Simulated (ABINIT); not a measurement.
**Optical-spectrum calculation, with input and output: K$_{2}$Se (part 1 of 2)**

The run: optical-spectrum calculation of K$_{2}$Se (Fm-3m, 3 atoms in the cell). Method and program: Kohn-Sham DFT of a periodic cell, PBEsol, PseudoDojo NC SR PBEsol v0.4.1 standard, no spin polarisation (ABINIT 10.8.3).

The structure derives from an entry of the Crystallography Open Database.

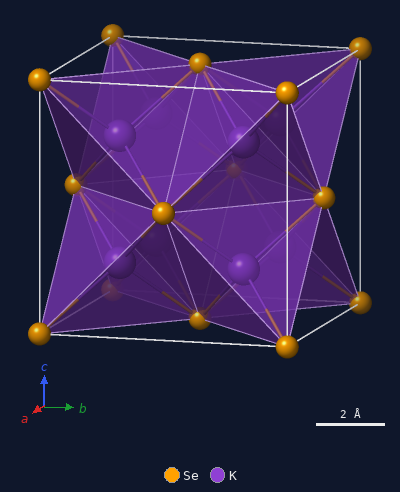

The structure as given in the input (polyhedral view of the cell 4 times as large as that of the calculation, set on its symmetry axes, seen slightly off an axis; polyhedra are completed across the faces of the cell).

## The input
```
# Datasets
ndtset 3

# Pseudopotentials
pp_dirpath "./"
pseudos "Se.upf, K.upf"

# Structure
acell 3*1.0
rprim
     0.0000000000     7.2527688663     7.2527688663
     7.2527688663     0.0000000000     7.2527688663
     7.2527688663     7.2527688663     0.0000000000
ntypat 2
znucl 34 19
natom 3
typat 1 2 2
xred
            0.0            0.0            0.0
            3/4            3/4            3/4
            1/4            1/4            1/4

# Plane-wave basis
ecut 39.0

# k points
ngkpt 4 4 4
nshiftk 4
shiftk
     0.5000000000     0.5000000000     0.5000000000
     0.5000000000     0.0000000000     0.0000000000
     0.0000000000     0.5000000000     0.0000000000
     0.0000000000     0.0000000000     0.5000000000
istwfk *1

# Exchange and correlation
ixc -116133

# Bands and occupations
occopt 1

# SCF cycle
nstep 80
diemac 6.0

# Output
iomode 3
prteig 0
prtebands 0

# Dataset 1: ground state
nband1 17
tolvrs1 1.0e-12
prtden1 1
prtwf1 0
kptopt1 1

# Dataset 2: empty bands at fixed density
iscf2 -2
getden2 1
nband2 29
nbdbuf2 4
tolwfr2 1.0e-12
nstep2 120
prtden2 0
kptopt2 1

# Dataset 3: wave functions and velocity matrix elements in the full zone
optdriver3 8
wfk_task3 "wfk_optics_fullbz"
getwfk3 2
nband3 25
kptopt3 1
prtevk3 1
inclvkb3 2
```

## File optic.abi
```
&FILES
 ddkfile_1 = 'runo_DS3_1_EVK.nc',
 ddkfile_2 = 'runo_DS3_2_EVK.nc',
 ddkfile_3 = 'runo_DS3_3_EVK.nc',
 wfkfile = 'runo_DS3_WFK.nc'
/
&PARAMETERS
 broadening = 0.007350,
 domega = 0.002,
 maxomega = 0.8,
 scissor = 0.036749,
 tolerance = 0.002
/
&COMPUTATIONS
 num_lin_comp = 1,
 lin_comp = 11,
 num_nonlin_comp = 0
/
```

Hardware: 1 thread of Arm Neoverse V1, 24 GiB of memory available, shared host.

Launched with:
```bash
abinit run.abi > log 2>&1
optic optic.abi > optic.log 2>&1
```

## Output
```
.Version 10.8.3 of ABINIT
 DATASET    1 : space group Fm -3 m (#225); Bravais cF (face-center cubic)
================================================================================
 Values of the parameters that define the memory need for DATASET  1.
     intxc =       0    ionmov =       0      iscf =       7    lmnmax =       6
     lnmax =       6     mgfft =      60  mpssoang =       3    mqgrid =    3001
     natom =       3  nloc_mem =       1    nspden =       1   nspinor =       1
    nsppol =       1      nsym =      48    n1xccc =    2501    ntypat =       2
    occopt =       1   xclevel =       2
       mpw =        8909          nfft =      216000          nkpt =          10
================================================================================
================================================================================

 DATASET    2 : space group Fm -3 m (#225); Bravais cF (face-center cubic)
================================================================================
 Values of the parameters that define the memory need for DATASET  2.
     intxc =       0    ionmov =       0      iscf =      -2    lmnmax =       6
     lnmax =       6     mgfft =      60  mpssoang =       3    mqgrid =    3001
     natom =       3  nloc_mem =       1    nspden =       1   nspinor =       1
    nsppol =       1      nsym =      48    n1xccc =    2501    ntypat =       2
    occopt =       1   xclevel =       2
       mpw =        8909          nfft =      216000          nkpt =          10
================================================================================
================================================================================

 DATASET    3 : space group Fm -3 m (#225); Bravais cF (face-center cubic)
================================================================================
 Values of the parameters that define the memory need for DATASET  3.
     intxc =       0    ionmov =       0      iscf =       7    lmnmax =       6
     lnmax =       6     mgfft =      60  mpssoang =       3    mqgrid =    3001
     natom =       3  nloc_mem =       1    nspden =       1   nspinor =       1
    nsppol =       1      nsym =      48    n1xccc =    2501    ntypat =       2
    occopt =       1   xclevel =       2
       mpw =        8909          nfft =      216000          nkpt =          10
================================================================================
================================================================================

--------------------------------------------------------------------------------
------------- Echo of variables that govern the present computation ------------
--------------------------------------------------------------------------------
 -outvars: echo values of preprocessed input variables --------
            acell      1.0000000000E+00  1.0000000000E+00  1.0000000000E+00 Bohr
              amu      7.89600000E+01  3.90983000E+01
           diemac      6.00000000E+00
             ecut      3.90000000E+01 Hartree
           getden1          0
           getden2          1
           getden3          0
           getwfk1          0
           getwfk2          0
           getwfk3          2
             iscf1          7
             iscf2         -2
             iscf3          7
              ixc     -116133
           jdtset        1    2    3
         kptrlatt        4   -4    4     -4    4    4     -4   -4    4
          kptrlen      5.80221509E+01
            natom           3
            nband1         17
            nband2         29
            nband3         25
           nbdbuf1          0
           nbdbuf2          4
           nbdbuf3          0
           ndtset           3
            ngfft          60      60      60
             nkpt          10
            nstep1         80
            nstep2        120
            nstep3         80
             nsym          48
           ntypat           2
        optdriver1          0
        optdriver2          0
        optdriver3          8
           prtden1          1
           prtden2          0
           prtden3          1
        prtebands           0
           prteig           0
           prtevk1          0
           prtevk2          0
           prtevk3          1
            prtwf1          0
            prtwf2          1
            prtwf3          1
            rprim      0.0000000000E+00  7.2527688663E+00  7.2527688663E+00
                       7.2527688663E+00  0.0000000000E+00  7.2527688663E+00
                       7.2527688663E+00  7.2527688663E+00  0.0000000000E+00
           shiftk      5.00000000E-01  5.00000000E-01  5.00000000E-01
          spgroup         225
           tolvrs1     1.00000000E-12
           tolvrs2     0.00000000E+00
           tolvrs3     0.00000000E+00
           tolwfr1     0.00000000E+00
           tolwfr2     1.00000000E-12
           tolwfr3     0.00000000E+00
            typat      1  2  2
         wfk_task1          0
         wfk_task2          0
         wfk_task3          7
           xangst      0.0000000000E+00  0.0000000000E+00  0.0000000000E+00
                       5.7569999961E+00  5.7569999961E+00  5.7569999961E+00
                       1.9189999987E+00  1.9189999987E+00  1.9189999987E+00
            xcart      0.0000000000E+00  0.0000000000E+00  0.0000000000E+00
                       1.0879153299E+01  1.0879153299E+01  1.0879153299E+01
                       3.6263844332E+00  3.6263844331E+00  3.6263844332E+00
             xred      0.0000000000E+00  0.0000000000E+00  0.0000000000E+00
                       7.5000000000E-01  7.5000000000E-01  7.5000000000E-01
                       2.5000000000E-01  2.5000000000E-01  2.5000000000E-01
            znucl       34.00000   19.00000

================================================================================

 chkinp: Checking input parameters for consistency, jdtset=   1.

 chkinp: Checking input parameters for consistency, jdtset=   2.

 chkinp: Checking input parameters for consistency, jdtset=   3.

================================================================================
== DATASET  1 ==================================================================

--- !DatasetInfo
iteration_state: {dtset: 1, }
dimensions: {natom: 3, nkpt: 10, mband: 17, nsppol: 1, nspinor: 1, nspden: 1, mpw: 8909, }
cutoff_energies: {ecut:  39.0, pawecutdg:  -1.0, }
electrons: {nelect:   3.40000000E+01, charge:   0.00000000E+00, occopt:   1.00000000E+00, tsmear:   1.00000000E-02, }
meta: {optdriver: 0, ionmov: 0, optcell: 0, iscf: 7, paral_kgb: 0, }
...

 Real(R)+Recip(G) space primitive vectors, cartesian coordinates (Bohr,Bohr^-1):
 R(1)=  0.0000000  7.2527689  7.2527689  G(1)= -0.0689392  0.0689392  0.0689392
 R(2)=  7.2527689  0.0000000  7.2527689  G(2)=  0.0689392 -0.0689392  0.0689392
 R(3)=  7.2527689  7.2527689  0.0000000  G(3)=  0.0689392  0.0689392 -0.0689392
 Unit cell volume ucvol=  7.6302981E+02 bohr^3
 Angles (23,13,12)=  6.00000000E+01  6.00000000E+01  6.00000000E+01 degrees

 getcut: wavevector=  0.0000  0.0000  0.0000  ngfft=  60  60  60
         ecut(hartree)=     39.000   => boxcut(ratio)=   2.08082

--- Pseudopotential description ------------------------------------------------
- pspini: atom type   1  psp file is ./Se.upf
  34.00000  16.00000  180301                  znucl, zion, pspdat
12 -116133 2 -1 1198                          pspcod,pspxc,lmax,lloc,mmax
     nproj     2     2     2

- pspini: atom type   2  psp file is ./K.upf
  19.00000   9.00000  180301                  znucl, zion, pspdat
12 -116133 2 -1 2250                          pspcod,pspxc,lmax,lloc,mmax
     nproj     2     2     2

   1.55817612E+03                                ecore*ucvol(ha*bohr**3)
--------------------------------------------------------------------------------

================================================================================

--- !BeginCycle
iteration_state: {dtset: 1, }
solver: {iscf: 7, nstep: 80, nline: 4, wfoptalg: 0, }
tolerances: {tolvrs: 1.00E-12, }
...

     iter   Etot(hartree)      deltaE(h)  residm     vres2
 ETOT  1  -174.64746136298    -1.746E+02 1.807E+00 3.900E+03
 ETOT  2  -180.32115709405    -5.674E+00 9.150E-02 1.103E+04
 ETOT  3  -180.97487182336    -6.537E-01 6.604E-03 3.068E+03
 ETOT  4  -181.11391356166    -1.390E-01 4.031E-04 1.320E+03
 ETOT  5  -181.18424397613    -7.033E-02 4.564E-04 4.670E+02
 ETOT  6  -181.21149071191    -2.725E-02 6.836E-05 1.408E+02
 ETOT  7  -181.21568292369    -4.192E-03 6.684E-06 8.947E+01
 ETOT  8  -181.22190901718    -6.226E-03 1.872E-05 1.281E+01
 ETOT  9  -181.22248349388    -5.745E-04 1.678E-06 5.868E+00
 ETOT 10  -181.22295285582    -4.694E-04 3.083E-06 2.137E-02
 ETOT 11  -181.22295336984    -5.140E-07 7.199E-08 3.110E-02
 ETOT 12  -181.22295463641    -1.267E-06 1.317E-08 7.284E-04
 ETOT 13  -181.22295465370    -1.728E-08 2.808E-10 4.920E-05
 ETOT 14  -181.22295465407    -3.693E-10 2.763E-11 9.890E-06
 ETOT 15  -181.22295465429    -2.210E-10 1.768E-12 1.081E-07
 ETOT 16  -181.22295465428     8.214E-12 2.806E-13 3.446E-09
 ETOT 17  -181.22295465429    -1.467E-11 4.277E-15 2.419E-10
 ETOT 18  -181.22295465430    -6.139E-12 2.438E-16 6.955E-12
 ETOT 19  -181.22295465428     1.870E-11 1.659E-17 6.567E-13

 At SCF step   19       vres2   =  6.57E-13 < tolvrs=  1.00E-12 =>converged.

 Cartesian components of stress tensor (hartree/bohr^3)
  sigma(1 1)=  1.88340038E-05  sigma(3 2)=  0.00000000E+00
  sigma(2 2)=  1.88340038E-05  sigma(3 1)=  0.00000000E+00
  sigma(3 3)=  1.88340038E-05  sigma(2 1)=  0.00000000E+00
```

Time and hardware: the ABINIT run behind this (3 atoms in its input) took 5.1 min of wall time on one thread of Arm Neoverse V1. The machine was shared with other jobs, which can slow a run.
